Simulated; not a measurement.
## Electronic structure of Al2O3 in real space

Input file:

```
crystal:
  lattice:
    - [2.8465524782, 0.0, 0.0]
    - [-1.4232762391, 2.4651867593, 0.0]
    - [0.0, 0.0, 7.0005722512]
  atoms:
    - { symbol: Al, position: [0.0, 0.0, 0.1965477898] }
    - { symbol: Al, position: [0.0, 0.0, 0.8034522102] }
    - { symbol: O, position: [0.3333333333, 0.6666666667, 0.2859604197] }
    - { symbol: O, position: [0.6666666667, 0.3333333333, 0.0] }
    - { symbol: O, position: [0.3333333333, 0.6666666667, 0.7140395803] }
basis:
  ecutwfc: 520.0
kpoints:
  mp_grid: { grid: [9, 9, 4] }
hamiltonian:
  xc: lda
  pseudopotentials: { kind: paw, paw: { folder: soft_1 } }
  dispersion: d3bj
scf:
  occupations: { method: gaussian, width: 0.05 }
output:
  forces: true
  stress: true
  eigenvalues: true
  write_density: true
  write_potential: true
  elf: true
  volumetric_format: npy
```

Launched as:

```sh
dft run input.yaml --threads 1 --pin off --max-ram 2048MiB --backend cpu --events-out ev --progress --plain --runs-dir out
```

Below, planes, directions and counts refer to the conventional cell (a = 2.85 Å, b = 2.85 Å, c = 7.00 Å, α = 90.00°, β = 90.00°, γ = 120.00°).

Space group P-6m2; a structure from a database of computed crystals, not necessarily the ambient phase; changed on purpose from its base cell (shift of O3 along [0 0 1], its symmetry partners moved alike: -0.050 A in the relaxed cell; volume per atom at fixed shape 9.8250); not relaxed (largest force 0.7 eV/Å); PAW files of the earlier set (soft_1).

All numbers below come from DFT LDA+D3(BJ), scalar-relativistic, plane waves, PAW.

Core electrons are frozen (PAW), and the valence fields are smoothed inside the atomic spheres.

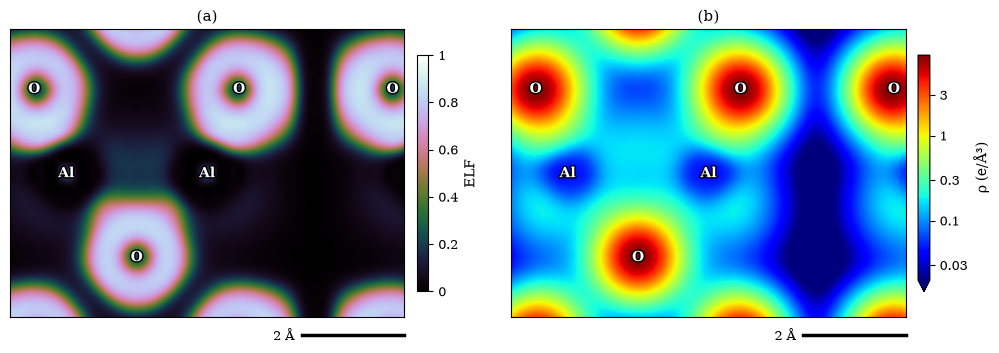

Figure 1. (a) ELF; (b) valence charge density (pseudo) on the (110) plane of the conventional cell.

What does the map show?

Answer. The plane passes through Al and O nuclei. Al–O (1.76 Å): ρ is about 0.8 e/Å³ halfway; the ELF peaks at about 0.85 in the valence shell of O, 0.7 Å from its nucleus, and is about 0.85 at the midpoint. Between the atoms the lowest density in this plane is 0.009 e/Å³. The ELF also peaks beside O, away from the bonds: lone-pair regions.

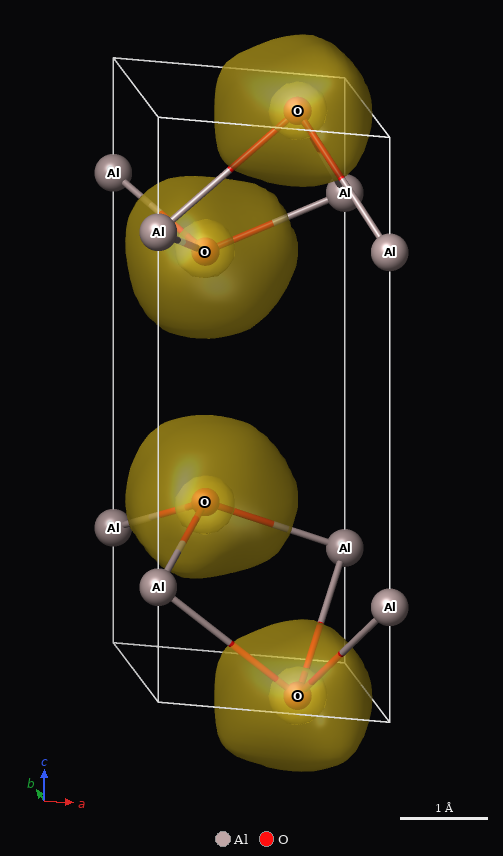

Figure 2. Isosurface of the electron localisation function at 0.65 (yellow), seen slightly off an axis. Core shells and regions of very low density are left out. Sticks mark near contacts.

Describe the localisation domains.

Answer. The ELF exceeds this value in two regions on O in which the atom's valence shell and bonds are merged and one region wrapped around O (its valence shell), counted in one cell of 5 atoms. Any copies at cell faces, edges or corners count once.

Does the calculation make it a metal, or give it a gap?

Answer. It is gapped, with a Kohn–Sham gap of 4.8 eV on the k-point mesh (the band edges may lie off the mesh, which would make the gap smaller).

The LDA+D3(BJ) single point behind this (5 atoms in its input) needed 11 s of wall time on one thread of Arm Neoverse N1, with a peak memory of 0.32 GiB. The host was shared, and the program was a development build.
